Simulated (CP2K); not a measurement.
# NEXAFS of carbon dioxide from linear-response TDDFT, part 2 of 2

Wanted: line positions and strengths at the C K edge of carbon dioxide. Measured (gas-phase XAS, quoted in The effect of relative humidity on CaCl2 nanoparticles studied by soft X-ray absorption spectroscopy, pmc:8693708, 2021): C 1s → π* at 290.77 eV.

CP2K 2026.2; core excitations of carbon dioxide by linear-response TDDFT with core-valence separation.

So far. Step 5 (Another functional, C K edge): Against PBEh(45%) in aug-cc-pVTZ, the leading line moves by +1.93 eV, to 287.20 eV; the strength of C2's goes from 0.1723 to 0.1812. The next line of C2 over the strength cut lies 5.73 eV higher, against 5.43. Step 6 (GW2X on another functional, C K edge): Against PBEh(45%) in aug-cc-pVTZ, the leading line moves by +6.09 eV, to 291.36 eV. The next line of C2 over the strength cut lies 5.73 eV higher, against 5.43.

## (7) Another functional, C K edge

Level of this step: core excitations by linear-response TDDFT with core-valence separation, all-electron GAPW, PBE0 (CP2K).

Changed: functional from PBEh(45%) to PBE0.

Contents of run.inp:

```
&GLOBAL
  PROJECT mol
  RUN_TYPE ENERGY
  PRINT_LEVEL LOW
  PREFERRED_DIAG_LIBRARY SCALAPACK
&END GLOBAL
&FORCE_EVAL
  &DFT
    BASIS_SET_FILE_NAME EMSL_BASIS_SETS
    POTENTIAL_FILE_NAME POTENTIAL
    AUTO_BASIS RI_XAS MEDIUM
    CHARGE 0
    &MGRID
      CUTOFF 300
      REL_CUTOFF 50
      NGRIDS 5
    &END MGRID
    &QS
      METHOD GAPW
    &END QS
    &POISSON
      PERIODIC NONE
      PSOLVER WAVELET
    &END POISSON
    &SCF
      SCF_GUESS ATOMIC
      EPS_SCF 1.0E-07
      MAX_SCF 60
    &END SCF
    &XC
      &XC_FUNCTIONAL
        &HYB_GGA_XC_PBEH
        &END HYB_GGA_XC_PBEH
      &END XC_FUNCTIONAL
      &HF
        FRACTION 0.25
        &MEMORY
          MAX_MEMORY 3600
        &END MEMORY
      &END HF
    &END XC
    &XAS_TDP
      &DONOR_STATES
        DEFINE_EXCITED BY_INDEX
        ATOM_LIST 2
        STATE_TYPES 1s
        N_SEARCH 3
        LOCALIZE
      &END DONOR_STATES
      TAMM_DANCOFF T
      N_EXCITED 30
      GRID C 150 200
      &KERNEL
        RI_REGION 3
        &XC_FUNCTIONAL
          &HYB_GGA_XC_PBEH
          &END HYB_GGA_XC_PBEH
        &END XC_FUNCTIONAL
        &EXACT_EXCHANGE
          FRACTION 0.25
        &END EXACT_EXCHANGE
      &END KERNEL
    &END XAS_TDP
    &LOCALIZE
    &END LOCALIZE
  &END DFT
  &SUBSYS
    &CELL
      ABC 11 11 11
      PERIODIC NONE
    &END CELL
    &TOPOLOGY
      &CENTER_COORDINATES
      &END CENTER_COORDINATES
    &END TOPOLOGY
    &COORD
      O    -1.175469    0.090749    0.000000
      C    -0.000000    0.000018   -0.000000
      O     1.175469   -0.090767    0.000000
    &END COORD
    &KIND O
      BASIS_SET aug-cc-pVTZ
      POTENTIAL ALL
    &END KIND
    &KIND C
      BASIS_SET aug-cc-pVTZ
      POTENTIAL ALL
    &END KIND
  &END SUBSYS
&END FORCE_EVAL
```

Run with:

```bash
$ OMP_NUM_THREADS=2 cp2k.psmp -i run.inp -o run.out
```

Numbers of over 12 decimals in the logs are rounded to 6 here.

The log of the run:

```text
 [... SCF ...]
 Total energy:                                              -188.457865
 [...]
  # Start of calculations for donor state of type 1s for atom   2 of kind C
    The following localized MO(s) have been associated with the donor state(s)
    based on the overlap with the components of a minimal STO basis:
                                             Spin   MO index     overlap(sum)
                                                1          3          1.01067
    The next best overlap for spin 1 is 0.00000 for MO with index    1
    Mulliken population analysis retricted to the associated MO(s) yields:
                                                  Spin  MO index     charge
                                                     1         3      1.012
    Calculations done:
    First singlet XAS excitation energy (eV):                280.356662
  !===========================================================================!
  !     End of TDDFPT driven X-rays absorption spectroscopy calculations      !
  !===========================================================================!
 ENERGY| Total FORCE_EVAL ( QS ) energy [hartree]           -188.457865
```

Run time: 27 s. Hardware: 2 threads of Arm Neoverse V2, shared host; peak memory 1.4 GiB; 47 s of CPU time.

Against PBEh(45%) in aug-cc-pVTZ, the leading line moves by -4.91 eV, to 280.36 eV; the strength of C2's goes from 0.1723 to 0.1421. The next line of C2 over the strength cut lies 3.36 eV higher, against 5.43.

## (8) Another basis, C K edge

Changed: basis from aug-cc-pVTZ to pc-2.

Contents of run.inp:

```
&GLOBAL
  PROJECT mol
  RUN_TYPE ENERGY
  PRINT_LEVEL LOW
  PREFERRED_DIAG_LIBRARY SCALAPACK
&END GLOBAL
&FORCE_EVAL
  &DFT
    BASIS_SET_FILE_NAME EMSL_BASIS_SETS
    POTENTIAL_FILE_NAME POTENTIAL
    AUTO_BASIS RI_XAS MEDIUM
    CHARGE 0
    &MGRID
      CUTOFF 300
      REL_CUTOFF 50
      NGRIDS 5
    &END MGRID
    &QS
      METHOD GAPW
    &END QS
    &POISSON
      PERIODIC NONE
      PSOLVER WAVELET
    &END POISSON
    &SCF
      SCF_GUESS ATOMIC
      EPS_SCF 1.0E-07
      MAX_SCF 60
    &END SCF
    &XC
      &XC_FUNCTIONAL
        &HYB_GGA_XC_PBEH
          _BETA 0.45
        &END HYB_GGA_XC_PBEH
      &END XC_FUNCTIONAL
      &HF
        FRACTION 0.45
        &MEMORY
          MAX_MEMORY 3600
        &END MEMORY
      &END HF
    &END XC
    &XAS_TDP
      &DONOR_STATES
        DEFINE_EXCITED BY_INDEX
        ATOM_LIST 2
        STATE_TYPES 1s
        N_SEARCH 3
        LOCALIZE
      &END DONOR_STATES
      TAMM_DANCOFF T
      N_EXCITED 30
      GRID C 150 200
      &KERNEL
        RI_REGION 3
        &XC_FUNCTIONAL
          &HYB_GGA_XC_PBEH
            _BETA 0.45
          &END HYB_GGA_XC_PBEH
        &END XC_FUNCTIONAL
        &EXACT_EXCHANGE
          FRACTION 0.45
        &END EXACT_EXCHANGE
      &END KERNEL
    &END XAS_TDP
    &LOCALIZE
    &END LOCALIZE
  &END DFT
  &SUBSYS
    &CELL
      ABC 11 11 11
      PERIODIC NONE
    &END CELL
    &TOPOLOGY
      &CENTER_COORDINATES
      &END CENTER_COORDINATES
    &END TOPOLOGY
    &COORD
      O    -1.175469    0.090749    0.000000
      C    -0.000000    0.000018   -0.000000
      O     1.175469   -0.090767    0.000000
    &END COORD
    &KIND O
      BASIS_SET pc-2
      POTENTIAL ALL
    &END KIND
    &KIND C
      BASIS_SET pc-2
      POTENTIAL ALL
    &END KIND
  &END SUBSYS
&END FORCE_EVAL
```

The log of the run:

```text
 [... SCF ...]
 Total energy:                                              -188.456079
 [...]
  # Start of calculations for donor state of type 1s for atom   2 of kind C
    The following localized MO(s) have been associated with the donor state(s)
    based on the overlap with the components of a minimal STO basis:
                                             Spin   MO index     overlap(sum)
                                                1          3          0.99717
    The next best overlap for spin 1 is 0.00000 for MO with index    1
    Mulliken population analysis retricted to the associated MO(s) yields:
                                                  Spin  MO index     charge
                                                     1         3      0.998
    Calculations done:
    First singlet XAS excitation energy (eV):                285.334118
  !===========================================================================!
  !     End of TDDFPT driven X-rays absorption spectroscopy calculations      !
  !===========================================================================!
 ENERGY| Total FORCE_EVAL ( QS ) energy [hartree]           -188.456079
```

Run time: 18 s. Hardware: 2 threads; peak memory 1.1 GiB.

Against PBEh(45%) in aug-cc-pVTZ, the leading line moves by +0.06 eV, to 285.33 eV. The next line of C2 over the strength cut lies 7.22 eV higher, against 5.43.

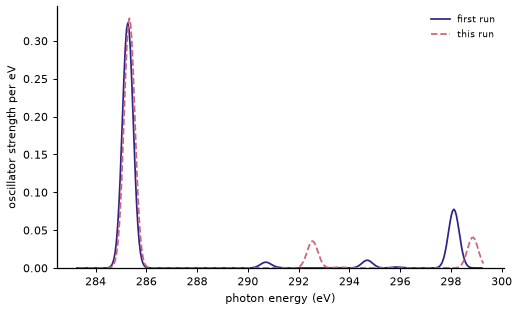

This run beside the first.

## (9) Another basis, C K edge

Changed: basis from aug-cc-pVTZ to 6-31G*.

Contents of run.inp:

```
&GLOBAL
  PROJECT mol
  RUN_TYPE ENERGY
  PRINT_LEVEL LOW
  PREFERRED_DIAG_LIBRARY SCALAPACK
&END GLOBAL
&FORCE_EVAL
  &DFT
    BASIS_SET_FILE_NAME EMSL_BASIS_SETS
    POTENTIAL_FILE_NAME POTENTIAL
    AUTO_BASIS RI_XAS MEDIUM
    CHARGE 0
    &MGRID
      CUTOFF 300
      REL_CUTOFF 50
      NGRIDS 5
    &END MGRID
    &QS
      METHOD GAPW
    &END QS
    &POISSON
      PERIODIC NONE
      PSOLVER WAVELET
    &END POISSON
    &SCF
      SCF_GUESS ATOMIC
      EPS_SCF 1.0E-07
      MAX_SCF 60
    &END SCF
    &XC
      &XC_FUNCTIONAL
        &HYB_GGA_XC_PBEH
          _BETA 0.45
        &END HYB_GGA_XC_PBEH
      &END XC_FUNCTIONAL
      &HF
        FRACTION 0.45
        &MEMORY
          MAX_MEMORY 3600
        &END MEMORY
      &END HF
    &END XC
    &XAS_TDP
      &DONOR_STATES
        DEFINE_EXCITED BY_INDEX
        ATOM_LIST 2
        STATE_TYPES 1s
        N_SEARCH 3
        LOCALIZE
      &END DONOR_STATES
      TAMM_DANCOFF T
      N_EXCITED 30
      GRID C 150 200
      &KERNEL
        RI_REGION 3
        &XC_FUNCTIONAL
          &HYB_GGA_XC_PBEH
            _BETA 0.45
          &END HYB_GGA_XC_PBEH
        &END XC_FUNCTIONAL
        &EXACT_EXCHANGE
          FRACTION 0.45
        &END EXACT_EXCHANGE
      &END KERNEL
    &END XAS_TDP
    &LOCALIZE
    &END LOCALIZE
  &END DFT
  &SUBSYS
    &CELL
      ABC 11 11 11
      PERIODIC NONE
    &END CELL
    &TOPOLOGY
      &CENTER_COORDINATES
      &END CENTER_COORDINATES
    &END TOPOLOGY
    &COORD
      O    -1.175469    0.090749    0.000000
      C    -0.000000    0.000018   -0.000000
      O     1.175469   -0.090767    0.000000
    &END COORD
    &KIND O
      BASIS_SET 6-31G*
      POTENTIAL ALL
    &END KIND
    &KIND C
      BASIS_SET 6-31G*
      POTENTIAL ALL
    &END KIND
  &END SUBSYS
&END FORCE_EVAL
```

The log of the run:

```text
 [... SCF ...]
 Total energy:                                              -188.373863
 [...]
  # Start of calculations for donor state of type 1s for atom   2 of kind C
    The following localized MO(s) have been associated with the donor state(s)
    based on the overlap with the components of a minimal STO basis:
                                             Spin   MO index     overlap(sum)
                                                1          3          1.00271
    The next best overlap for spin 1 is 0.00000 for MO with index    1
    Mulliken population analysis retricted to the associated MO(s) yields:
                                                  Spin  MO index     charge
                                                     1         3      1.004
    Calculations done:
    First singlet XAS excitation energy (eV):                285.754127
  !===========================================================================!
  !     End of TDDFPT driven X-rays absorption spectroscopy calculations      !
  !===========================================================================!
 ENERGY| Total FORCE_EVAL ( QS ) energy [hartree]           -188.373863
```

Wall time 12 s (2 threads); peak memory 0.98 GiB.

Against PBEh(45%) in aug-cc-pVTZ, the leading line moves by +0.48 eV, to 285.75 eV; the strength of C2's goes from 0.1723 to 0.1653. The next line of C2 over the strength cut lies 13.93 eV higher, against 5.43.

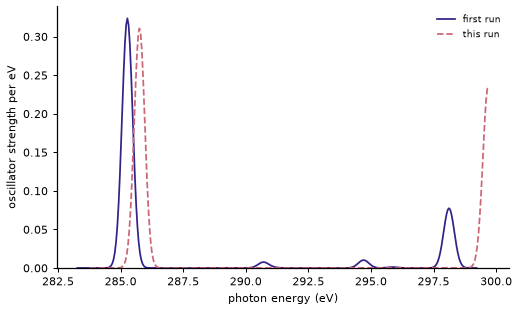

This run beside the first.

## (10) The C K edge level by level

| level | exact exchange (%) | C2 (eV) |
| --- | --- | --- |
| PBE0 | 25 | 280.36 |
| PBEh(45%) | 45 | 285.27 |
| BHandHLYP | 50 | 287.20 |
| PBEh(45%) + GW2X | 45 | 291.86 |
| BHandHLYP + GW2X | 50 | 291.36 |

Leading lines.

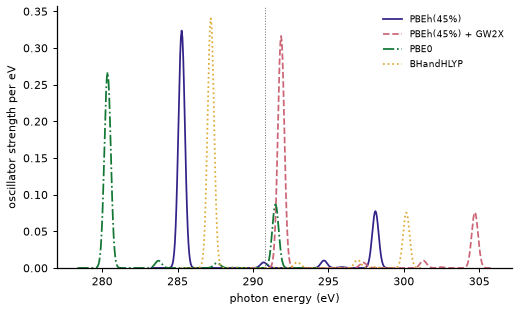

The spectrum at four of the levels; dotted lines mark the measured values.

## (11) Against the measurement, C K edge

Computed minus measured (eV); the lines are matched by atom and order, which is our assignment:

| level | C 1s → π*, 290.77 eV |
| --- | --- |
| PBE0 | -10.41 |
| PBEh(45%) | -5.50 |
| BHandHLYP | -3.57 |
| PBEh(45%) + GW2X | +1.09 |
| BHandHLYP + GW2X | +0.59 |
| PBEh(45%), pc-2 | -5.44 |
| PBEh(45%), 6-31G* | -5.02 |

## (12) Results

```yaml
c_1s_ionisation_energy_pbeh_45_gw2x: C2 298.01 eV
c_k_edge_leading_lines_pbeh_45_gw2x: C2 291.86 eV
```

In words: Against the measurement, BHandHLYP + GW2X comes nearest (0.59 eV off). One molecule doesn't rank the functionals. With GW2X the ionisation energy of C2 follows the functional less (298.01 and 298.19 eV) than the term value does (6.15 and 6.83 eV). At the C K edge the leading line of C2 moves from 280.4 eV (PBE0) to 287.2 eV (BHandHLYP); with GW2X it lies at 291.9 eV (PBEh(45%)) and 291.4 eV (BHandHLYP). Lines are vertical, at one geometry, with no vibrational structure. GW2X ionisation energies and lines can be off by 1 to 2 eV either way, and a good line position may hide errors that cancel. These values hold no scalar relativity, about 0.1 eV for C 1s. Rydberg lines, and the discretised continuum above threshold, depend on the basis and the box.

[Banner, clock and machine lines of the logs are left out without a mark of their own.]

[Logs are printed without paths, hosts, clocks, repeated set-up lines and the standing remarks that a program may print on its own settings, such as how far it seeks lower states.]

[Hosts, paths, dates, database ids (printed as entryN), source tags and the programs' standing remarks are cut or masked in the printed files.]
